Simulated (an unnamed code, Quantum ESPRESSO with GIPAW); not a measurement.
# How far relaxation moves the shieldings of CO2

Aim: relax the atoms of CO2 and see how far that moves its NMR shieldings.

Main program and level: Quantum ESPRESSO with GIPAW 8.0dev (patched build); DFT, PBEsol, plane-wave PAW (pslibrary 1.0.0 recipes), relaxation.

## (1) Set-up

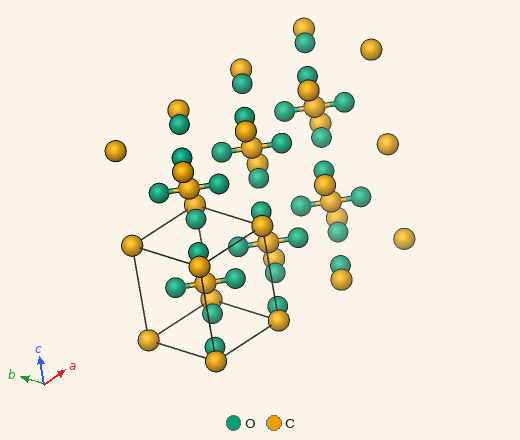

The starting structure, seen from a free direction (oxygen teal, carbon orange). 3×1×2 cells are drawn. Bonds to atoms that aren't drawn are left out. Some periodic images of atoms are drawn too.

As a file:

```cif
data_structure
_symmetry_space_group_name_H-M 'P4_2/mnm'
_symmetry_Int_Tables_number 136
_cell_length_a 3.5161
_cell_length_b 3.5161
_cell_length_c 4.1043
_cell_angle_alpha 90.000
_cell_angle_beta 90.000
_cell_angle_gamma 90.000
_cell_volume 50.74
loop_
_atom_site_label
_atom_site_type_symbol
_atom_site_symmetry_multiplicity
_atom_site_Wyckoff_symbol
_atom_site_fract_x
_atom_site_fract_y
_atom_site_fract_z
_atom_site_occupancy
O1 O 4 f 0.73000 0.27000 0.50000 1
C1 C 2 a 0.50000 0.50000 0.50000 1
```

## (2) Relaxation

The free atoms are relaxed at fixed cell.

relax.in reads:

```
&control
  calculation = 'relax'
  prefix = 'x'
  outdir = './tmp/'
  pseudo_dir = './'
  nstep = 50
  forc_conv_thr = 6.0d-04
  etot_conv_thr = 1.0d-05
/
&system
  ibrav = 0
  nat = 6
  ntyp = 2
  ecutwfc = 50
  ecutrho = 330
  nbnd = 16
/
&electrons
  conv_thr = 1.0d-08
  mixing_beta = 0.7
  electron_maxstep = 100
/
&ions
/
ATOMIC_SPECIES
  O 15.999 O.pbesol-n-kjpaw_psl.1.0.0-gipaw.UPF
  C 12.011 C.pbesol-n-kjpaw_psl.1.0.0-gipaw.UPF
CELL_PARAMETERS angstrom
  3.51610000 0.00000000 0.00000000
  0.00000000 3.51610000 0.00000000
  0.00000000 0.00000000 4.10430000
ATOMIC_POSITIONS crystal
  O 0.73000000 0.27000000 0.50000000
  O 0.77000000 0.77000000 0.00000000
  O 0.27000000 0.73000000 0.50000000
  O 0.23000000 0.23000000 0.00000000
  C 0.50000000 0.50000000 0.50000000
  C 0.00000000 0.00000000 0.00000000
K_POINTS automatic
  4 4 4 0 0 0
```

Command:

```sh
$ mpirun -np 4 pw.x -nk 4 -in relax.in > relax.out
```

The log of the run:

```text
using ibrav=0 with symmetry is DISCOURAGED, use correct ibrav instead

     bravais-lattice index     =            0
     lattice parameter (alat)  =       6.6445  a.u.
     unit-cell volume          =     342.4192 (a.u.)^3
     number of atoms/cell      =            6
     number of atomic types    =            2
     number of electrons       =        32.00
     number of Kohn-Sham states=           16
     kinetic-energy cutoff     =      50.0000  Ry
     charge density cutoff     =     330.0000  Ry
     scf convergence threshold =      1.0E-08
     mixing beta               =       0.7000
     number of iterations used =            8  plain     mixing
     energy convergence thresh.=      1.0E-05
     force convergence thresh. =      6.0E-04
     Exchange-correlation= SLA-PW-PSX-PSC
                           (   1   4  10   8   0   0   0)
     nstep                     =           50

     celldm(1)=   6.644466  celldm(2)=   0.000000  celldm(3)=   0.000000
     celldm(4)=   0.000000  celldm(5)=   0.000000  celldm(6)=   0.000000

     crystal axes: (cart. coord. in units of alat)
               a(1) = (   1.000000   0.000000   0.000000 )
               a(2) = (   0.000000   1.000000   0.000000 )
               a(3) = (   0.000000   0.000000   1.167288 )

     reciprocal axes: (cart. coord. in units 2 pi/alat)
               b(1) = (  1.000000  0.000000  0.000000 )
               b(2) = (  0.000000  1.000000  0.000000 )
               b(3) = (  0.000000  0.000000  0.856687 )

     PseudoPot. # 1 for O  read from file:
     ./O.pbesol-n-kjpaw_psl.1.0.0-gipaw.UPF

     PseudoPot. # 2 for C  read from file:
     ./C.pbesol-n-kjpaw_psl.1.0.0-gipaw.UPF

     atomic species   valence    mass     pseudopotential
     O                 6.00    15.99900     O ( 1.00)
     C                 4.00    12.01100     C ( 1.00)

     16 Sym. Ops., with inversion, found ( 8 have fractional translation)

   Cartesian axes

     site n.     atom                  positions (alat units)
         1        O      tau(   1) = (   0.7300000   0.2700000   0.5836438  )
         2        O      tau(   2) = (   0.7700000   0.7700000   0.0000000  )
         3        O      tau(   3) = (   0.2700000   0.7300000   0.5836438  )
         4        O      tau(   4) = (   0.2300000   0.2300000   0.0000000  )
         5        C      tau(   5) = (   0.5000000   0.5000000   0.5836438  )
         6        C      tau(   6) = (   0.0000000   0.0000000   0.0000000  )

     number of k points=    18
                       cart. coord. in units 2pi/alat
        k(    1) = (   0.0000000   0.0000000   0.0000000), wk =   0.0312500
        k(    2) = (   0.0000000   0.0000000   0.2141717), wk =   0.0625000
        k(    3) = (   0.0000000   0.0000000  -0.4283434), wk =   0.0312500
        k(    4) = (   0.0000000   0.2500000   0.0000000), wk =   0.1250000
        k(    5) = (   0.0000000   0.2500000   0.2141717), wk =   0.2500000
        k(    6) = (   0.0000000   0.2500000  -0.4283434), wk =   0.1250000
        k(    7) = (   0.0000000  -0.5000000   0.0000000), wk =   0.0625000
        k(    8) = (   0.0000000  -0.5000000   0.2141717), wk =   0.1250000
        k(    9) = (   0.0000000  -0.5000000  -0.4283434), wk =   0.0625000
        k(   10) = (   0.2500000   0.2500000   0.0000000), wk =   0.1250000
[...]
k(   14) = (   0.2500000  -0.5000000   0.2141717), wk =   0.2500000
        k(   15) = (   0.2500000  -0.5000000  -0.4283434), wk =   0.1250000
        k(   16) = (  -0.5000000  -0.5000000   0.0000000), wk =   0.0312500
        k(   17) = (  -0.5000000  -0.5000000   0.2141717), wk =   0.0625000
        k(   18) = (  -0.5000000  -0.5000000  -0.4283434), wk =   0.0312500

     Dense  grid:    34741 G-vectors     FFT dimensions: (  40,  40,  48)

     Smooth grid:    16315 G-vectors     FFT dimensions: (  30,  30,  36)

     Check: negative core charge=   -0.000010

     Initial potential from superposition of free atoms

     starting charge      31.9999, renormalised to      32.0000
     Starting wfcs are   24 randomized atomic wfcs

     Self-consistent Calculation

     iteration #  1     ecut=    50.00 Ry     beta= 0.70
     Davidson diagonalization with overlap
     ethr =  1.00E-02,  avg # of iterations =  2.6

     total energy              =    -200.17922730 Ry
     estimated scf accuracy    <       0.82584390 Ry

     iteration #  2     ecut=    50.00 Ry     beta= 0.70
     Davidson diagonalization with overlap
     ethr =  2.58E-03,  avg # of iterations =  6.5

     total energy              =    -200.68274383 Ry
     estimated scf accuracy    <       0.25747878 Ry

     iteration #  3     ecut=    50.00 Ry     beta= 0.70
     Davidson diagonalization with overlap
     ethr =  8.05E-04,  avg # of iterations =  3.6

     total energy              =    -200.66401073 Ry
     estimated scf accuracy    <       0.09404338 Ry

     iteration #  4     ecut=    50.00 Ry     beta= 0.70
     Davidson diagonalization with overlap
     ethr =  2.94E-04,  avg # of iterations =  7.8

     total energy              =    -200.73236242 Ry
     estimated scf accuracy    <       0.12592960 Ry

     iteration #  5     ecut=    50.00 Ry     beta= 0.70
     Davidson diagonalization with overlap
     ethr =  2.94E-04,  avg # of iterations =  1.1

[...]
Forces acting on atoms (cartesian axes, Ry/au):

     atom    1 type  1   force =    -0.07346675    0.07346675   -0.00000000
     atom    2 type  1   force =     0.07346675    0.07346675    0.00000000
     atom    3 type  1   force =     0.07346675   -0.07346675    0.00000000
     atom    4 type  1   force =    -0.07346675   -0.07346675    0.00000000
[...]
Total force =     0.207795     Total SCF correction =     0.000235
     Energy error            =      4.9E-03 Ry
     Gradient error          =      7.3E-02 Ry/Bohr

     number of scf cycles    =   2
     number of bfgs steps    =   1

     energy             old  =    -200.7403998918 Ry
     energy             new  =    -200.7355462725 Ry

     CASE: energy            _new > energy            _old

     new trust radius        =       0.0369687778 bohr
     new conv_thr            =       0.0000000100 Ry

ATOMIC_POSITIONS (crystal)
O                0.7339342324        0.2660657676        0.5000000000
O                0.7660657676        0.7660657676       -0.0000000000
O                0.2660657676        0.7339342324        0.5000000000
O                0.2339342324        0.2339342324        0.0000000000
[...]
XML data file
     NEW-OLD atomic charge density approx. for the potential

     Check: negative core charge=   -0.000010

     Self-consistent Calculation

[...]
c_bands: 4 eigenvalues not converged on the other pools
[...]
End of self-consistent calculation
     [one-electron energies left out]

!    total energy              =    -200.74637851 Ry
     total all-electron energy =      -751.753652 Ry
[...]
The total energy is the sum of the following terms:
     one-electron contribution =     -39.79373690 Ry
     hartree contribution      =      38.48871568 Ry
     xc contribution           =     -38.48905370 Ry
     ewald contribution        =    -112.41125028 Ry
     one-center paw contrib.   =     -48.54105330 Ry

     convergence has been achieved in  23 iterations

     Forces acting on atoms (cartesian axes, Ry/au):

[...]
Total force =     0.006613     Total SCF correction =     0.000040
     Energy error            =      6.0E-03 Ry
     Gradient error          =      2.3E-03 Ry/Bohr

     number of scf cycles    =   3
     number of bfgs steps    =   1

     energy             old  =    -200.7403998918 Ry
     energy             new  =    -200.7463785084 Ry

     CASE: energy            _new < energy            _old

     new trust radius        =       0.0013679444 bohr
     new conv_thr            =       0.0000000004 Ry

ATOMIC_POSITIONS (crystal)
[...]
XML data file
     NEW-OLD atomic charge density approx. for the potential

     Check: negative core charge=   -0.000010

     Self-consistent Calculation

[...]
Threshold (ethr) on eigenvalues was too large:
     Diagonalizing with lowered threshold

[...]
total energy              =    -200.74638775 Ry
[...]
iteration # 15     ecut=    50.00 Ry     beta= 0.70
     Davidson diagonalization with overlap
     ethr =  6.77E-12,  avg # of iterations =  3.6

     total energy              =    -200.74638775 Ry
     estimated scf accuracy    <       0.00000002 Ry

     iteration # 16     ecut=    50.00 Ry     beta= 0.70
     Davidson diagonalization with overlap
     ethr =  6.77E-12,  avg # of iterations =  1.4

     total energy              =    -200.74638774 Ry
     estimated scf accuracy    <       0.00000002 Ry

     iteration # 17     ecut=    50.00 Ry     beta= 0.70
     Davidson diagonalization with overlap
     ethr =  6.77E-12,  avg # of iterations =  5.4

     total energy              =    -200.74638774 Ry
     estimated scf accuracy    <          3.8E-09 Ry

     iteration # 18     ecut=    50.00 Ry     beta= 0.70
     Davidson diagonalization with overlap
     ethr =  6.77E-12,  avg # of iterations =  3.3

     total energy              =    -200.74638774 Ry
     estimated scf accuracy    <          9.5E-10 Ry

     iteration # 19     ecut=    50.00 Ry     beta= 0.70
     Davidson diagonalization with overlap
     ethr =  2.97E-12,  avg # of iterations =  3.5

     End of self-consistent calculation
     [one-electron energies left out]

!    total energy              =    -200.74638774 Ry
     total all-electron energy =      -751.753661 Ry
     estimated scf accuracy    <          2.6E-10 Ry

     The total energy is the sum of the following terms:
     one-electron contribution =     -39.86472904 Ry
     hartree contribution      =      38.52120760 Ry
     xc contribution           =     -38.49419969 Ry
     ewald contribution        =    -112.36744642 Ry
     one-center paw contrib.   =     -48.54122020 Ry

     convergence has been achieved in  19 iterations

     Forces acting on atoms (cartesian axes, Ry/au):

[...]
atom    2 type  1   force =     0.00009656    0.00009656   -0.00000000
     atom    3 type  1   force =     0.00009656   -0.00009656   -0.00000000
     atom    4 type  1   force =    -0.00009656   -0.00009656   -0.00000000
     atom    5 type  2   force =     0.00000000    0.00000000    0.00000000
     atom    6 type  2   force =     0.00000000    0.00000000   -0.00000000

     Total force =     0.000273     Total SCF correction =     0.000041
     SCF correction compared to forces is large: reduce conv_thr to get better values
     Energy error            =      9.2E-06 Ry
     Gradient error          =      9.7E-05 Ry/Bohr

     bfgs converged in   4 scf cycles and   2 bfgs steps
     (criteria: energy <  1.0E-05 Ry, force <  6.0E-04 Ry/Bohr)

     End of BFGS Geometry Optimization

     Final energy             =    -200.7463877433 Ry

     File ./tmp/x.bfgs deleted, as requested
Begin final coordinates

ATOMIC_POSITIONS (crystal)
[...]
O                0.7662113448        0.7662113448       -0.0000000000
O                0.2662113448        0.7337886552        0.5000000000
O                0.2337886552        0.2337886552        0.0000000000
C                0.5000000000        0.5000000000        0.5000000000
C                0.0000000000        0.0000000000        0.0000000000
End final coordinates

     XML data file, charge density, pseudopotentials, collected wavefunctions

   JOB DONE.
```

The job ended after 41 s (4 MPI ranks of Arm Neoverse V2, shared host; peak memory 0.29 GiB).

Relaxation path:

```
step  energy less that of the first step (eV)  largest force (eV/Å)
   1                                   0.0000                2.2125
   2                                   0.0660                2.6713
   3                                  -0.0813                0.0850
   4                                  -0.0815                0.0035
```

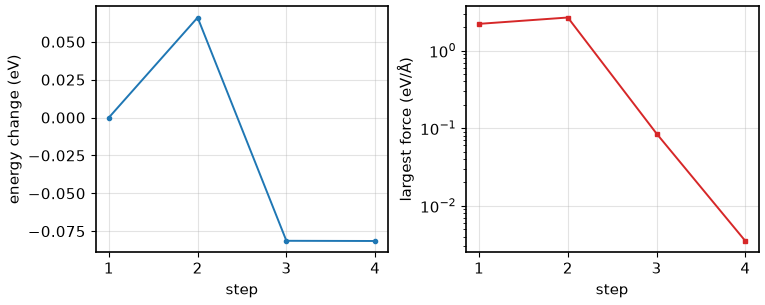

Energy and largest force along the relaxation.

The atoms that moved most (Å):

```
atom      dx      dy     dz  length
  O2  -0.013  -0.013  0.000   0.019
  O1   0.013  -0.013  0.000   0.019
  O3  -0.013   0.013  0.000   0.019
  O4   0.013   0.013  0.000   0.019
```

Final coordinates:

```
O C
1.0
     3.51610    0.00000    0.00000
     0.00000    3.51610    0.00000
     0.00000    0.00000    4.10430
O C
4 2
Cartesian
  2.5801 0.9360 2.0522
  2.6941 2.6941 0.0000
  0.9360 2.5801 2.0522
  0.8220 0.8220 0.0000
  1.7580 1.7580 2.0522
  0.0000 0.0000 0.0000
```

The relaxation ends 14 meV an atom lower, with a largest force of 0.0035 eV/Å.

## (3) Shieldings on the relaxed structure

The current that a uniform magnetic field induces gives the shielding at each nucleus.

pw.x and gipaw.x (a patched development version of Quantum ESPRESSO), PBEsol, 55 Ry, mesh 5×5×4.

nmr.in reads:

```
&inputgipaw
  job = 'nmr'
  prefix = 'x'
  tmp_dir = './tmp/'
  restart_mode = 'from_scratch'
  verbosity = 'low'
  q_gipaw = 0.01
  spline_ps = .true.
  conv_threshold = 1.0d-11
  use_nmr_macroscopic_shape = .false.
  pawproj(1) = .true.
  pawproj(2) = .true.
/
```

Command:

```sh
$ mpirun -np 4 gipaw.x -in nmr.in > nmr.out
```

The log of the run:

```text
[banner, memory and clock lines left out]
[a note of our patched build left out]

     Parallelizing q-star over 1 images

     IMPORTANT: XC functional enforced from input :
     Exchange-correlation= PBESOL
                           (   1   4  10   8   0   0   0)
     Any further DFT definition will be discarded
     Please, verify this is what you really want

     Check: negative core charge=   -0.000010
[...]
alpha_pv=     45.0983 eV

     spline_ps is .false., expect some extrapolation errors

     q-space interpolation up to    66.00 Rydberg

     GIPAW job: nmr
     NMR macroscopic correction: no
[...]
Computing the magnetic susceptibility     isolve=0    ethr=  0.1000E-10
     Starting from scratch
     k-point #    1 of    18      pool #  1    cpu time:       0.3
[...]
End of magnetic susceptibility calculation

     f-sum rule (1st term):
           -29.9706          0.0000          0.0000
             0.0000        -29.9706          0.0000
             0.0000          0.0000        -29.9426

[...]
Atom  4  O   pos: (  0.233789  0.233789  0.000000)  para_lq sigma:        -206.32
[...]
Atom  5  C   pos: (  0.500000  0.500000  0.583644)  para_lq sigma:         -27.45
[...]
Atom  6  C   pos: (  0.000000  0.000000  0.000000)  para_lq sigma:         -27.45
[...]
Total NMR chemical shifts in ppm: ---------------------------------------
     (adopting the Simpson convention for anisotropy and asymmetry)-----------

     Atom  1  O   pos: (  0.733789  0.266211  0.583644)  Total sigma:         113.17
[...]
O       1    anisotropy:    282.05    eta:    0.0655
[...]
Atom  2  O   pos: (  0.766211  0.766211  0.000000)  Total sigma:         113.17
[...]
Atom  3  O   pos: (  0.266211  0.733789  0.583644)  Total sigma:         113.17
[...]
Atom  4  O   pos: (  0.233789  0.233789  0.000000)  Total sigma:         113.17
[...]
Atom  5  C   pos: (  0.500000  0.500000  0.583644)  Total sigma:          36.01
[...]
C       5    anisotropy:    327.41    eta:    0.0253
[...]
Atom  6  C   pos: (  0.000000  0.000000  0.000000)  Total sigma:          36.01
[...]
```

Run time: 55 s. Hardware: 4 MPI ranks; peak memory 0.24 GiB.

Before and after:

```
site  atom no.  mean bond before (Å)  after (Å)  σ_iso before (ppm)  after (ppm)
   O         1                 1.144      1.163               130.7        113.2
   C         5                 1.144      1.163                39.8         36.0
```

## (4) Summary of results

```
σ_iso of O : 113.2 ppm
σ_iso of C : 36.0 ppm
```

The largest change of shielding is -17.5 ppm, on O. The largest move of an atom is 0.019 Å in the cell's frame. In PBE checks against another PAW code, field gradients made this way came out (cores as stored) 4 to 9 % larger on O (three silicas and corundum) and 6 % smaller on Al (corundum alone). This build of gipaw.x prints that it is not audited and that its numbers are no references by themselves. The session's other runs are not shown; 1 of its 18 runs failed.

[Banner, clock, file and message-heading lines were taken out of the pw.x and gipaw.x logs.]

[Logs are printed without paths, hosts, clocks, repeated set-up lines and the standing remarks that a program may print on its own settings, such as how far it seeks lower states.]

[Hosts, paths, dates, database ids (printed as entryN), source tags and the programs' standing remarks are cut or masked in the printed files.]
